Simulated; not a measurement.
**C: 6 runs along one coordinate**

System: C (P2₁/m, 4 atoms in the cell).
Method: DFT PBEsol+D3(BJ), scalar-relativistic, plane waves, PAW, PAW set soft_1, no spin polarisation.

The 6 runs differ only in the geometry, by a strain of the cell at fixed fractional positions. Against run 4, the strain is εzz = η. The structure derives from an entry of the Crystallography Open Database.

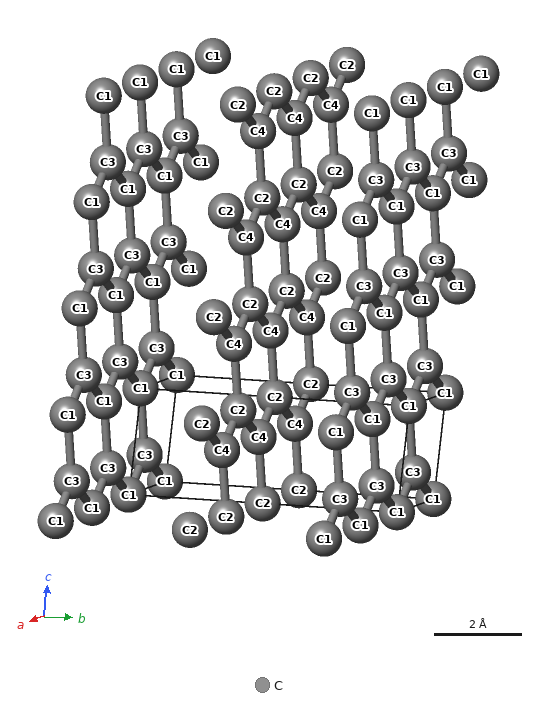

Figure 1. The structure of run 4 (ball-and-stick view of the cell of the calculation, set on other vectors, repeated 3 × 1 × 4, seen slightly off an axis; atoms are numbered from 1 in the order of the input). An atom can appear more than once, as a periodic image.

**Input of run 4**
```yaml
crystal:
  lattice:
    - [2.45800813, -0.3687012195, 0.0]
    - [-1.5483086875, 2.313048093, 0.0]
    - [0.0, 0.0, 6.7333720564]
  atoms:
    - { symbol: C, position: [0.0, 0.0, 0.0025] }
    - { symbol: C, position: [0.0, 0.0, 0.5025] }
    - { symbol: C, position: [0.3333333333, 0.6666666667, 0.0025] }
    - { symbol: C, position: [0.6666666667, 0.3333333333, 0.5025] }
basis:
  ecutwfc: 520.0
kpoints:
  mp_grid: { grid: [18, 18, 6] }
hamiltonian:
  xc: pbesol
  pseudopotentials: { kind: paw, paw: { folder: soft_1 } }
  dispersion: d3bj
scf:
  occupations: { method: gaussian, width: 0.15 }
output:
  forces: true
  stress: true
  eigenvalues: true
```

Command:
```bash
dft run input.yaml --threads 2 --pin off --max-ram 4096MiB --backend cpu --events-out ev --progress --plain --runs-dir out
```

Run 2 differs from it as follows:
```diff
-    - [0.0, 0.0, 6.7333720564]
+    - [0.0, 0.0, 6.4267414126]
```

**Results, with one run withheld**

```csv
run,strain parameter η (%),"free energy per atom, from the lowest run given (meV)",pressure (GPa),gap on the mesh (eV)
1,−6.8406,2.01,38.05,0.16
2,−4.5539,?,?,?
3,−2.2769,0.00,35.72,0.14
4,0.0000,0.52,34.73,0.14
5,2.2867,1.69,33.82,0.14
6,4.5637,3.28,32.99,0.17
```

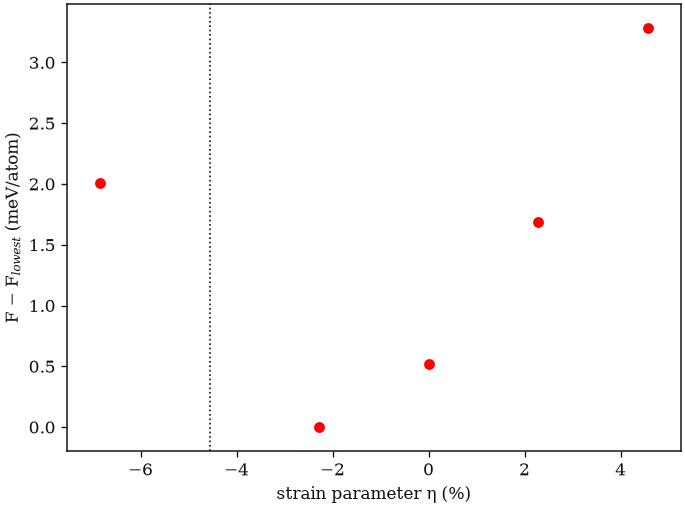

Figure 2. Free energy per atom of the runs given; the dotted line marks run 2.

What should run 2 give?

A cubic polynomial in the coordinate, fitted to the 5 runs given, misses them by at most 0.01 meV per atom. With x = η + 0.4534, it reads F = 0.35093 + 0.32855 x + 0.068985 x² − 0.0036188 x³ (meV per atom). At run 2 it gives 0.41 meV per atom, and the run itself gives 0.38. The fit has its minimum at η = −2.5039 %.

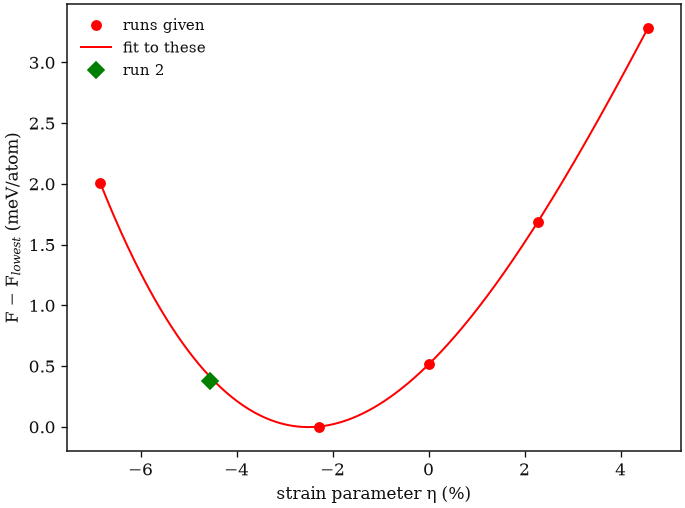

Figure 3. The fit and the withheld run.

**Output, shortened to warnings, some set-up lines, iterations and results (run 2)**
```
Warning: [file] the record states the generating functional pbe (its physics header spells it `PBE`), which answers neither for hamiltonian.xc's functional nor for the pbesol family's — results may be inconsistent (PPs are generated against a specific XC)
Basis set: ecut = 520 eV, 865 PW (Γ), exchange–correlation on 40×48×96 points (8 copies of the dense FFT grid, shifted against one another)
Symmetry: 4 space group operations
k-points: 656 of 1944
Initial density: superposition of atomic densities (chi_scale 0.1, normalization cell)
[...]
SCF iter   1: F=—  HF=-985.755668 eV  |F-HF|=—  |Δ(HF+E_count)|=         —  Δρ=1.65e-1  dr2=7.53e0  ethr=3.10e-3  ⟨swp⟩=5.5  Hψ=45073  notcnv=0
SCF iter   2: F=—  HF=-983.764595 eV  |F-HF|=—  |Δ(HF+E_count)|=    1.99e0  Δρ=9.43e-2  dr2=2.94e0  ethr=3.10e-3  ⟨swp⟩=2.0  Hψ=20491  notcnv=0
SCF iter   3: F=—  HF=-982.403872 eV  |F-HF|=—  |Δ(HF+E_count)|=    1.36e0  Δρ=8.36e-3  dr2=1.07e-2  ethr=3.10e-3  ⟨swp⟩=3.1  Hψ=18997  notcnv=0
SCF iter   4: F=—  HF=-982.411253 eV  |F-HF|=—  |Δ(HF+E_count)|=   7.38e-3  Δρ=1.27e-3  dr2=2.94e-4  ethr=6.70e-5  ⟨swp⟩=2.2  Hψ=15522  notcnv=0
SCF iter   5: F=—  HF=-982.411441 eV  |F-HF|=—  |Δ(HF+E_count)|=   1.88e-4  Δρ=1.65e-4  dr2=7.62e-6  ethr=1.83e-6  ⟨swp⟩=2.5  Hψ=12826  notcnv=0
SCF iter   6: F=—  HF=-982.411469 eV  |F-HF|=—  |Δ(HF+E_count)|=   2.85e-5  Δρ=2.52e-5  dr2=1.74e-7  ethr=4.76e-8  ⟨swp⟩=2.1  Hψ=12828  notcnv=0
SCF iter   7: F=-982.411469 eV  HF=-982.411469 eV  |F-HF|=2.29e-10  |Δ(HF+E_count)|=   2.71e-8  Δρ=4.03e-6  dr2=2.86e-9  ethr=6.25e-10  ⟨swp⟩=6.1  Hψ=42755  notcnv=0
SCF 1 converged in 7 iterations: F = -982.411469 eV  dr2 = 2.86e-9
SCF converged after 7 iterations
Free energy (F): -982.411469 eV
Harris-Foulkes:  -982.411469 eV  (|F-HF|=2.29e-10)
Internal energy: -982.410503 eV  (E = F + TS)
E sigma→0 (E₀):  -982.410986 eV
Entropy (-TS):   -0.000966 eV (-0.242 meV/atom)
Fermi energy:    8.422299 eV
--- Per-component energies (eV) ---
  E_band       = -20.798665
  E_kinetic    = 363.758880
  E_local      = -564.477801  (includes V_loc(G=0)·N_el)
  E_nonlocal   = 97.273048
  E_hartree    = 174.050682
  E_xc         = -187.644406
  E_vxc        = -232.047040  (∫ρ·V_xc dr)
  E_paw        = -386.200774  (= ΣΔE_a)
  E_vpaw       = -33.407370  (= ΣTr[D̂ρ^β])
  E_aug_tail   = 0.000001  (compensation charges beyond the density's cutoff)
  E_ewald      = -478.869165
  E_disp       = -0.385370  (pairwise vdW)
  E_core_change = 0.084402  (= ΣΔE_core)
  E_smearing   = -0.000966  (= −TS)
  E_closure    = 0.000000  (closes the sum)
  Σ components = -982.411469   (vs F -982.411469, Δ=0.00e0)
--- Forces (eV/Å), atoms counted from 1 ---
  atom   1  C      4.94414804     2.57426219     0.00000000
  atom   2  C     -4.94414804    -2.57426219     0.00000000
  atom   3  C     -4.99500168    -2.59569188     0.00000000
  atom   4  C      4.99500168     2.59569188     0.00000000
  max |Σ_I F_I| component: 0.00e0 eV/Å
--- Stress (GPa, compression-positive) ---
       57.726176     149.232376       0.000000
      149.232389      51.954580       0.000000
        0.000000       0.000000       0.761961
  P = ⅓ Tr σ = 36.8142 GPa (368.142 kbar)
```

The program warns: the PAW datasets were made with another functional.

Time and hardware: 6 timed runs behind this (PBEsol+D3(BJ) single point; inputs of 4 atoms) needed 5 to 5.4 s of wall time each (median 5.3 s), on 2 threads of Intel Xeon 6975P-C (Granite Rapids). The hosts were shared, so the times are rough. The program was a development build.
